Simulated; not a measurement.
# Geometry relaxation, with input and output: Pt12CO (part 1 of 3)

The run: geometry relaxation of Pt12CO (slab, 14 atoms in the cell). Method and program: DFT PBE, scalar-relativistic, plane waves, PAW, PAW set soft_1, no spin polarisation.

The structure derives from an entry of the Crystallography Open Database. The input holds or restrains some coordinates. Forces given for the steps count only the free coordinates. Figures and captions count atoms from 1; the log counts them from 0 in places.

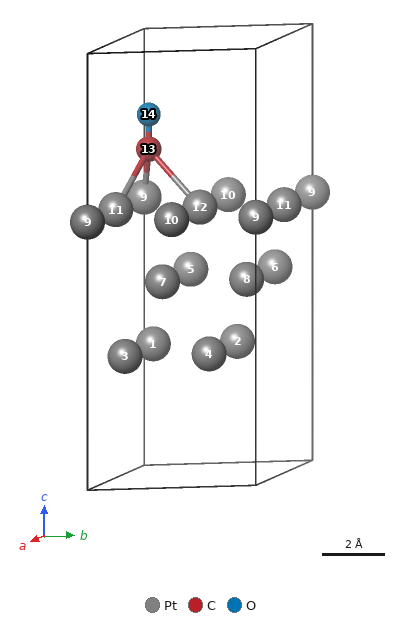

Fig. 1: The starting structure (ball-and-stick view of the cell of the calculation, with the vacuum cut short, seen slightly off an axis; bonded neighbours outside the cell are drawn too; atoms are numbered from 1 in the order of the input). An atom can appear more than once, as a periodic image.

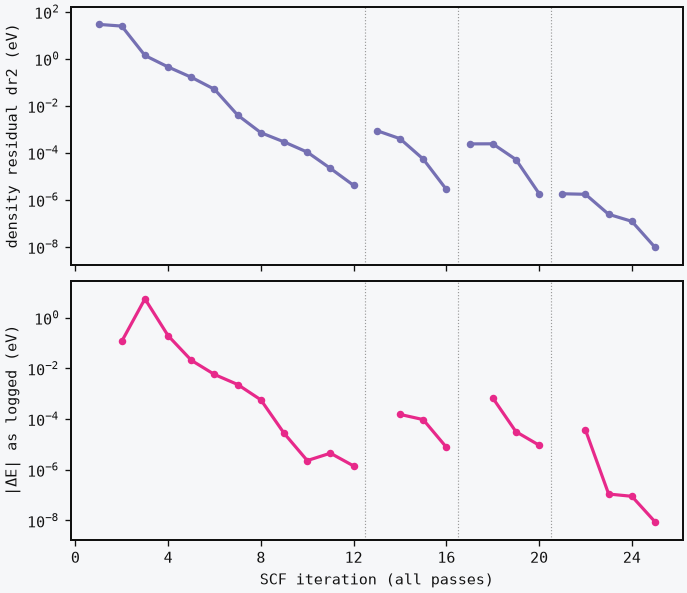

Fig. 2: Convergence of the self-consistent field: density residual dr2 and size of the energy change against the SCF iteration. The dotted lines part the SCF passes of the relaxation: geometry steps, rejected trials and re-solves on a re-selected basis. The passes take 12, 4, 4 and 5 iterations.

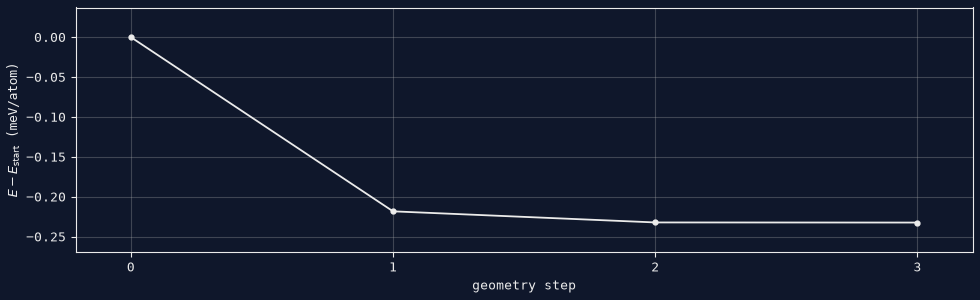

Fig. 3: Progress of the restrained relaxation, step by step (the first geometry is step 0 here and step 1 in the log). The energy falls by 0.2 meV per atom in 3 geometry steps. The largest force component goes from 0.85 to 0.0059 eV/Å. The largest move is that of C13, 0.008 Å. Largest moves by element: C 0.008 Å, O 0.001 Å. Pt stays in place. The cell doesn't change. Distances before and after: C13–O14 1.150 → 1.158 Å, Pt9–C13 1.899 → 1.892 Å, Pt11–C13 2.747 → 2.742 Å. (Atoms are counted from 1 in the order of the input.)

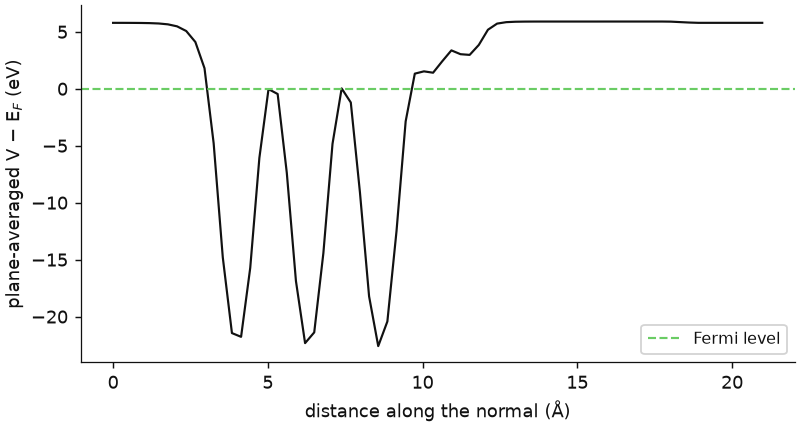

Fig. 4: Plane average of the electrostatic potential energy of an electron across the cell, from the Fermi level. The vacuum level lies 5.90 eV above the Fermi level on the upper side and 5.79 eV on the lower.

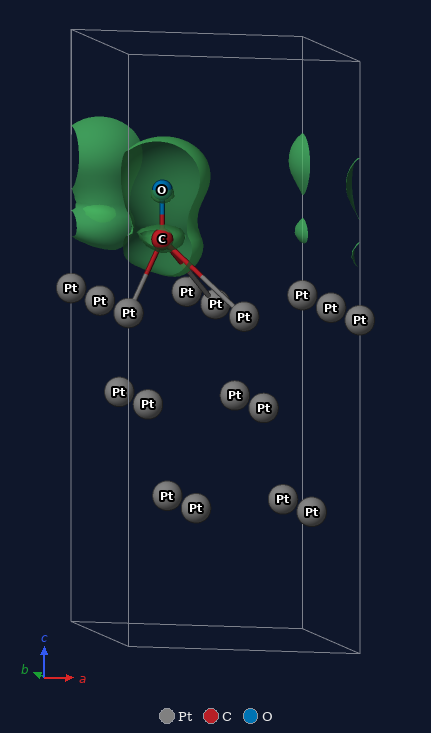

Fig. 5: Isosurface of the ELF at 0.55 (green), seen slightly off an axis. Core shells and regions of very low density are left out. Sticks mark near contacts. Along the contacts the grid gives the following. C–O (1.16 Å): the ELF peaks at about 0.85 between the atoms (inside overlapping PAW spheres, so only a guide) (a multiple bond by its length, whose ELF region spreads away from the axis). Pt–C (1.89 Å): the ELF is about 0.35 at the midpoint. The fields are those of the smooth PAW valence density.

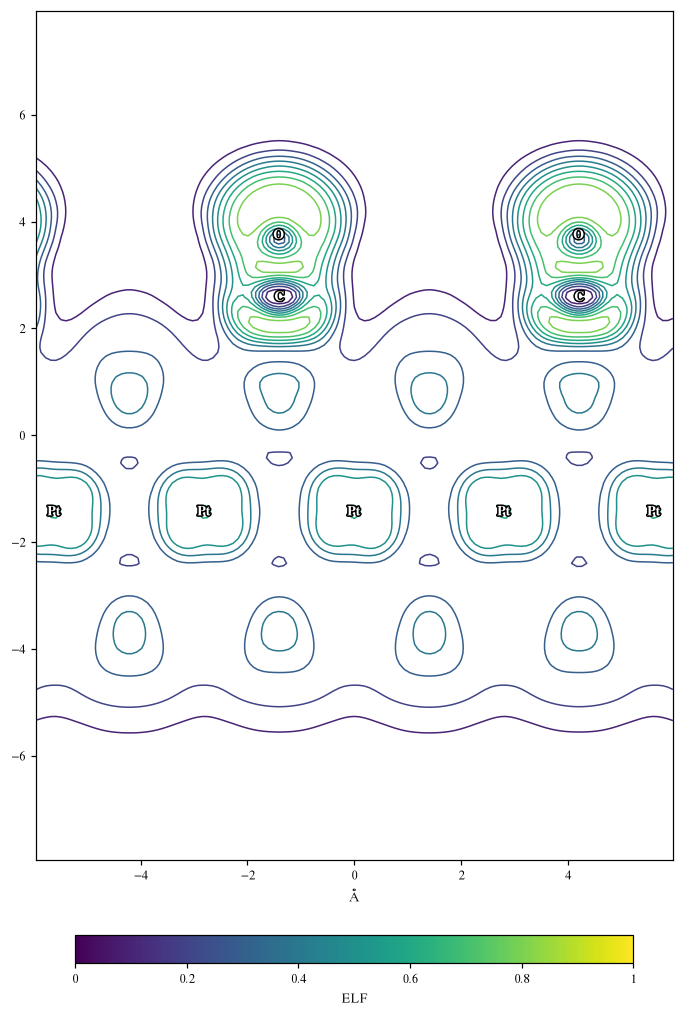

Fig. 6: ELF on the (100) plane of the calculation cell, a cut from vacuum to vacuum. The section cuts through Pt, C and O sites. C–O (1.16 Å): the ELF peaks at about 0.85 between the atoms (inside overlapping PAW spheres, so only a guide) (a multiple bond by its length, whose ELF region spreads away from the axis). The strong features right at Pt lie inside the PAW spheres (semicore, d or f shells) and say nothing about bonding.

The input and output of the run follow.

## The input
```yaml
crystal:
  lattice:
    - [5.6143281343, 0.0, 0.0]
    - [-2.8071640672, 4.8621507895, 0.0]
    - [0.0, 0.0, 21.2692653717]
  atoms:
    - { symbol: Pt, position: [0.3333333333, 0.1666666667, 0.1880647935] }
    - { symbol: Pt, position: [0.3333333333, 0.6666666667, 0.1880647935] }
    - { symbol: Pt, position: [0.8333333333, 0.1666666667, 0.1880647935] }
    - { symbol: Pt, position: [0.8333333333, 0.6666666667, 0.1880647935] }
    - { symbol: Pt, position: [0.1666666667, 0.3333333333, 0.2966582686] }
    - { symbol: Pt, position: [0.1666666667, 0.8333333333, 0.2966582686] }
    - { symbol: Pt, position: [0.6666666667, 0.3333333333, 0.2966582686] }
    - { symbol: Pt, position: [0.6666666667, 0.8333333333, 0.2966582686] }
    - { symbol: Pt, position: [0.0, 0.0, 0.4052450906] }
    - { symbol: Pt, position: [0.0, 0.5, 0.4052450906] }
    - { symbol: Pt, position: [0.5, 0.0, 0.4052450906] }
    - { symbol: Pt, position: [0.5, 0.5, 0.4052450906] }
    - { symbol: C, position: [0.1666666667, 0.0833333333, 0.4859945674] }
    - { symbol: O, position: [0.1666666667, 0.0833333333, 0.5400631955] }
basis:
  ecutwfc: 420
kpoints:
  mp_grid: { grid: [6, 6, 1] }
hamiltonian:
  xc: pbe
  pseudopotentials: { kind: paw, paw: { folder: soft_1 } }
scf:
  occupations: { method: gaussian, width: 0.1 }
output:
  forces: true
  eigenvalues: true
  write_density: true
  write_potential: true
  elf: true
  volumetric_format: npy
relax:
  adjacent_minimum: "off"
  f_tol: 0.025
  max_steps: 16
  constraints:
    - { sites: [0, 1, 2, 3, 4, 5, 6, 7, 8, 9, 10, 11] }
    - { sites: [12, 13], fix: xy }
efield:
  axis: 3
  dipole_correction: true
  ramp_width: 0.04
```

Run as:
```bash
dft run input.yaml --threads 4 --pin off --max-ram 12288MiB --backend cpu --events-out ev --progress --plain --runs-dir out
```

## The program's output
```
Engine: dft, aarch64-unknown-linux-gnu
Pseudopotentials: kind: paw
Pseudopotential: Pt, paw, valence charge 18, recommended cutoff 420 eV (normal), [file]
Pseudopotential: C, paw, valence charge 4, recommended cutoff 420 eV (normal), [file]
Pseudopotential: O, paw, valence charge 6, recommended cutoff 420 eV (normal), [file]
Functional definition: PBE
  parameter kappa = 0.804
  parameter beta = 0.06672455060314922
  exchange = pbe_x(kappa = kappa, mu = beta*pi^2/3)
  correlation = pbe_c(beta = beta)
Crystal: 14 atoms, lattice volume = 580.602 Å³
Basis set: ecut = 420 eV, 11351 PW (Γ), exchange–correlation on 80×80×288 points (8 copies of the dense FFT grid, shifted against one another)
Bands: 136, of which v1, the nominal top of the filled ones, is band 113 counted from 1 (112 counted from 0)
Symmetry: 2 space group operations
Space group: Cm (ITA 8), of the structure as read, at distance tolerance 8.3e-5 Å
k-points: 13 of 36 (time reversal used)
Non-local potential: Pt, projectors of the file, l = 0: 3, l = 1: 2, l = 2: 2, l = 3: 1
Non-local potential: C, projectors of the file, l = 0: 2, l = 1: 2, l = 2: 1
Non-local potential: O, projectors of the file, l = 0: 2, l = 1: 2, l = 2: 1
PAW form: soft (Blöchl's): semilocal exchange-correlation on the pseudo side does not see the compensation charge
PAW one-centre angular grid: Pt, 590 points (default); XC on 64 Gauss nodes
PAW one-centre angular grid: C, 110 points (default); XC on 64 Gauss nodes
PAW one-centre angular grid: O, 110 points (default); XC on 64 Gauss nodes
Initial density: superposition of atomic densities (neutral atoms: chi_scale 0, normalization atom)
Initial wavefunctions: pseudopotential atomic-orbital guess
Functional: x = pbe(κ = 0.804, μ = 0.2195149727645171), c = pbe(β = 0.06672455060314922)
SCF iter   1: F=—  HF=-151115.200776 eV  |F-HF|=—  |Δ(HF+E_count)|=         —  Δρ=6.28e-2  dr2=2.88e1  ethr=3.10e-3  p=-0.000 e·Å  D=-4.58e-6 V/Å  ΔV_dip=0.00 eV  dr2_dipole=1.07e-1  V_vac-E_F(+/−)=4.78/4.78 eV  ⟨swp⟩=7.5  Hψ=7481  notcnv=0  defer=43
efield: sawtooth ramp at fractional position 0.8441 (placed from the atoms, in the widest stretch of the axis that holds none; the zero of the levels goes with the place), width 0.0400; the density the first Hamiltonian is built on has a dipole p = -0.000 e·Å; the dipole correction subtracts the counter field D = -4.58e-6 V/Å, which shifts the + side's vacuum level by +0.00 eV against the − side's; the planar-averaged density in the ramp window peaks in size at 1.0e-5 e/Å³
preconditioner: auto → LDOS  [metal: Δε(μ)=0.040 eV  Ē_g=7.332 eV  σ=0.100 eV  W_gap=0.22  n_scr=122 (ndim 8)  ℏωp=17.6 eV  f_vac=0.581  D(μ)=18.66/eV (n_scr^D=136)  β→1.0]
SCF iter   2: F=—  HF=-151115.086239 eV  |F-HF|=—  |Δ(HF+E_count)|=   1.15e-1  Δρ=6.19e-2  dr2=2.44e1  ethr=3.10e-3  p=-0.156 e·Å  D=-4.88e-2 V/Å  ΔV_dip=1.04 eV  dr2_dipole=1.36e0  V_vac-E_F(+/−)=7.24/6.21 eV  ⟨swp⟩=3.9  Hψ=4603  notcnv=0  defer=170
SCF iter   3: F=—  HF=-151109.630627 eV  |F-HF|=—  |Δ(HF+E_count)|=    5.46e0  Δρ=1.18e-2  dr2=1.37e0  ethr=3.10e-3  p=-0.023 e·Å  D=-7.29e-3 V/Å  ΔV_dip=0.15 eV  dr2_dipole=7.44e-2  V_vac-E_F(+/−)=5.88/5.73 eV  ⟨swp⟩=2.9  Hψ=3778  notcnv=0  defer=192
SCF iter   4: F=—  HF=-151109.438877 eV  |F-HF|=—  |Δ(HF+E_count)|=   1.92e-1  Δρ=5.19e-3  dr2=4.44e-1  ethr=6.05e-4  p=-0.028 e·Å  D=-8.84e-3 V/Å  ΔV_dip=0.19 eV  dr2_dipole=1.91e-2  V_vac-E_F(+/−)=5.91/5.72 eV  ⟨swp⟩=2.8  Hψ=3032  notcnv=0  defer=176
SCF iter   5: F=—  HF=-151109.418250 eV  |F-HF|=—  |Δ(HF+E_count)|=   2.06e-2  Δρ=2.73e-3  dr2=1.62e-1  ethr=1.97e-4  p=-0.015 e·Å  D=-4.79e-3 V/Å  ΔV_dip=0.10 eV  dr2_dipole=4.87e-3  V_vac-E_F(+/−)=5.86/5.75 eV  ⟨swp⟩=2.0  Hψ=1729  notcnv=0  defer=176
SCF iter   6: F=—  HF=-151109.412579 eV  |F-HF|=—  |Δ(HF+E_count)|=   5.67e-3  Δρ=1.65e-3  dr2=4.98e-2  ethr=7.18e-5  p=-0.008 e·Å  D=-2.57e-3 V/Å  ΔV_dip=0.05 eV  dr2_dipole=1.10e-3  V_vac-E_F(+/−)=5.83/5.78 eV  ⟨swp⟩=1.1  Hψ=1593  notcnv=0  defer=176
SCF iter   7: F=—  HF=-151109.410294 eV  |F-HF|=—  |Δ(HF+E_count)|=   2.28e-3  Δρ=5.30e-4  dr2=3.96e-3  ethr=2.21e-5  p=-0.010 e·Å  D=-3.06e-3 V/Å  ΔV_dip=0.07 eV  dr2_dipole=1.24e-4  V_vac-E_F(+/−)=5.85/5.78 eV  ⟨swp⟩=2.0  Hψ=2177  notcnv=0  defer=176
SCF iter   8: F=—  HF=-151109.410859 eV  |F-HF|=—  |Δ(HF+E_count)|=   5.65e-4  Δρ=2.53e-4  dr2=7.10e-4  ethr=1.75e-6  p=-0.009 e·Å  D=-2.69e-3 V/Å  ΔV_dip=0.06 eV  dr2_dipole=3.04e-7  V_vac-E_F(+/−)=5.85/5.79 eV  ⟨swp⟩=2.0  Hψ=2599  notcnv=0  defer=176
SCF iter   9: F=—  HF=-151109.410886 eV  |F-HF|=—  |Δ(HF+E_count)|=   2.73e-5  Δρ=1.47e-4  dr2=2.88e-4  ethr=3.14e-7  p=-0.009 e·Å  D=-2.78e-3 V/Å  ΔV_dip=0.06 eV  dr2_dipole=8.08e-7  V_vac-E_F(+/−)=5.85/5.79 eV  ⟨swp⟩=2.0  Hψ=2405  notcnv=0  defer=176
SCF iter  10: F=—  HF=-151109.410889 eV  |F-HF|=—  |Δ(HF+E_count)|=   2.28e-6  Δρ=8.90e-5  dr2=1.06e-4  ethr=1.27e-7  p=-0.009 e·Å  D=-2.80e-3 V/Å  ΔV_dip=0.06 eV  dr2_dipole=2.59e-8  V_vac-E_F(+/−)=5.85/5.79 eV  ⟨swp⟩=2.1  Hψ=2337  notcnv=0  defer=176
SCF iter  11: F=—  HF=-151109.410884 eV  |F-HF|=—  |Δ(HF+E_count)|=   4.45e-6  Δρ=4.26e-5  dr2=2.15e-5  ethr=4.70e-8  p=-0.009 e·Å  D=-2.88e-3 V/Å  ΔV_dip=0.06 eV  dr2_dipole=6.79e-8  V_vac-E_F(+/−)=5.85/5.79 eV  ⟨swp⟩=1.8  Hψ=2073  notcnv=0  defer=176
SCF iter  12: F=-151109.410884 eV  HF=-151109.410886 eV  |F-HF|=1.51e-6  |Δ(HF+E_count)|=   1.40e-6  Δρ=2.00e-5  dr2=4.08e-6  ethr=6.91e-9  p=-0.009 e·Å  D=-2.88e-3 V/Å  ΔV_dip=0.06 eV  dr2_dipole=6.01e-9  V_vac-E_F(+/−)=5.85/5.79 eV  ⟨swp⟩=23.2  Hψ=17483  notcnv=0
SCF 1 converged in 12 iterations: F = -151109.410884 eV  dr2 = 4.08e-6
  greatest PAW one-centre occupation: 1.000 electrons in one spin orbital (limit 2), on the Pt atom at site 8 (counted from 0), in its partial waves of l = 0
relax step   1: F+E_penalty+E_count = -151109.41088417 eV  Δ(F+E_penalty+E_count) = +0.000e0 eV  max|allowed force component| = 8.495e-1 eV/Å  Δτ_max = 0.0000 Å  (12 SCF iters, dr2 threshold 1.56e-5 eV, accepted)
Initial density: handed on by an earlier stage of this run
Initial wavefunctions: those handed on with the density
iter 1 solved again at ethr=3.99e-7 eV; its pass at ethr=3.10e-3 eV (dr2=9.02e-4 eV) is discarded
SCF iter   1: F=—  HF=-151109.414195 eV  |F-HF|=—  |Δ(HF+E_count)|=         —  Δρ=4.48e-4  dr2=8.71e-4  ethr=3.99e-7  p=-0.009 e·Å  D=-2.88e-3 V/Å  ΔV_dip=0.06 eV  dr2_dipole=8.47e-5  V_vac-E_F(+/−)=5.85/5.79 eV  ⟨swp⟩=3.0  Hψ=4985  notcnv=0  defer=18
efield: sawtooth ramp at fractional position 0.8441 (handed on by an earlier solve), width 0.0400; the density the first Hamiltonian is built on has a dipole p = -0.009 e·Å; the dipole correction subtracts the counter field D = -2.88e-3 V/Å, which shifts the + side's vacuum level by +0.06 eV against the − side's; the planar-averaged density in the ramp window peaks in size at 1.1e-5 e/Å³
preconditioner: auto → LDOS  [metal: Δε(μ)=0.013 eV  Ē_g=7.435 eV  σ=0.100 eV  W_gap=0.07  n_scr=122 (ndim 8)  ℏωp=17.6 eV  f_vac=0.584  D(μ)=26.84/eV (n_scr^D=252)  β→1.0]
SCF iter   2: F=—  HF=-151109.414044 eV  |F-HF|=—  |Δ(HF+E_count)|=   1.51e-4  Δρ=1.99e-4  dr2=3.95e-4  ethr=3.85e-7  p=-0.019 e·Å  D=-5.77e-3 V/Å  ΔV_dip=0.12 eV  dr2_dipole=4.51e-5  V_vac-E_F(+/−)=5.91/5.79 eV  ⟨swp⟩=3.0  Hψ=3094  notcnv=0  defer=18
SCF iter   3: F=—  HF=-151109.413949 eV  |F-HF|=—  |Δ(HF+E_count)|=   9.43e-5  Δρ=7.32e-5  dr2=5.38e-5  ethr=1.75e-7  p=-0.015 e·Å  D=-4.64e-3 V/Å  ΔV_dip=0.10 eV  dr2_dipole=1.21e-7  V_vac-E_F(+/−)=5.89/5.79 eV  ⟨swp⟩=3.0  Hψ=2954  notcnv=0  defer=18
SCF iter   4: F=-151109.413940 eV  HF=-151109.413942 eV  |F-HF|=1.81e-6  |Δ(HF+E_count)|=   7.67e-6  Δρ=1.61e-5  dr2=2.74e-6  ethr=2.00e-8  p=-0.015 e·Å  D=-4.72e-3 V/Å  ΔV_dip=0.10 eV  dr2_dipole=2.86e-7  V_vac-E_F(+/−)=5.89/5.79 eV  ⟨swp⟩=18.8  Hψ=18915  notcnv=0
SCF 2 converged in 4 iterations: F = -151109.413940 eV  dr2 = 2.74e-6
relax step   2: F+E_penalty+E_count = -151109.41393980 eV  Δ(F+E_penalty+E_count) = -3.056e-3 eV  max|allowed force component| = 1.777e-1 eV/Å  Δτ_max = 0.0041 Å  (4 SCF iters, dr2 threshold 4.51e-5 eV, accepted)
SCF iter   1: F=—  HF=-151109.413501 eV  |F-HF|=—  |Δ(HF+E_count)|=         —  Δρ=2.88e-4  dr2=2.37e-4  ethr=4.51e-6  p=-0.015 e·Å  D=-4.72e-3 V/Å  ΔV_dip=0.10 eV  dr2_dipole=9.91e-6  V_vac-E_F(+/−)=5.89/5.79 eV  ⟨swp⟩=3.0  Hψ=2538  notcnv=0  defer=30
efield: sawtooth ramp at fractional position 0.8441 (handed on by an earlier solve), width 0.0400; the density the first Hamiltonian is built on has a dipole p = -0.015 e·Å; the dipole correction subtracts the counter field D = -4.72e-3 V/Å, which shifts the + side's vacuum level by +0.10 eV against the − side's; the planar-averaged density in the ramp window peaks in size at 1.1e-5 e/Å³
preconditioner: auto → LDOS  [metal: Δε(μ)=0.013 eV  Ē_g=7.440 eV  σ=0.100 eV  W_gap=0.07  n_scr=122 (ndim 8)  ℏωp=17.6 eV  f_vac=0.584  D(μ)=26.84/eV (n_scr^D=252)  β→1.0]
SCF iter   2: F=—  HF=-151109.414177 eV  |F-HF|=—  |Δ(HF+E_count)|=   6.76e-4  Δρ=1.47e-4  dr2=2.39e-4  ethr=1.05e-7  p=-0.018 e·Å  D=-5.62e-3 V/Å  ΔV_dip=0.12 eV  dr2_dipole=2.01e-5  V_vac-E_F(+/−)=5.91/5.79 eV  ⟨swp⟩=3.0  Hψ=3539  notcnv=0  defer=33
SCF iter   3: F=—  HF=-151109.414146 eV  |F-HF|=—  |Δ(HF+E_count)|=   3.15e-5  Δρ=7.73e-5  dr2=5.12e-5  ethr=1.05e-7  p=-0.017 e·Å  D=-5.39e-3 V/Å  ΔV_dip=0.11 eV  dr2_dipole=1.13e-7  V_vac-E_F(+/−)=5.90/5.79 eV  ⟨swp⟩=2.8  Hψ=2934  notcnv=0  defer=33
SCF iter   4: F=-151109.414135 eV  HF=-151109.414137 eV  |F-HF|=1.08e-6  |Δ(HF+E_count)|=   9.21e-6  Δρ=1.33e-5  dr2=1.82e-6  ethr=8.73e-10  p=-0.017 e·Å  D=-5.32e-3 V/Å  ΔV_dip=0.11 eV  dr2_dipole=1.54e-8  V_vac-E_F(+/−)=5.90/5.79 eV  ⟨swp⟩=17.2  Hψ=17369  notcnv=0
SCF 3 converged in 4 iterations: F = -151109.414135 eV  dr2 = 1.82e-6
relax step   3: F+E_penalty+E_count = -151109.41413547 eV  Δ(F+E_penalty+E_count) = -1.957e-4 eV  max|allowed force component| = 6.219e-3 eV/Å  Δτ_max = 0.0042 Å  (4 SCF iters, dr2 threshold 1.97e-6 eV, accepted)
iter 1 solved again at ethr=7.94e-10 eV; its pass at ethr=3.10e-3 eV (dr2=1.79e-6 eV) is discarded
```

Timing: the PBE relaxation behind this (14 atoms in its input) took 3.7 min of wall time on 4 threads of Arm Neoverse N1, with a peak memory of 2.1 GiB. The host was shared, and the program was a development build.
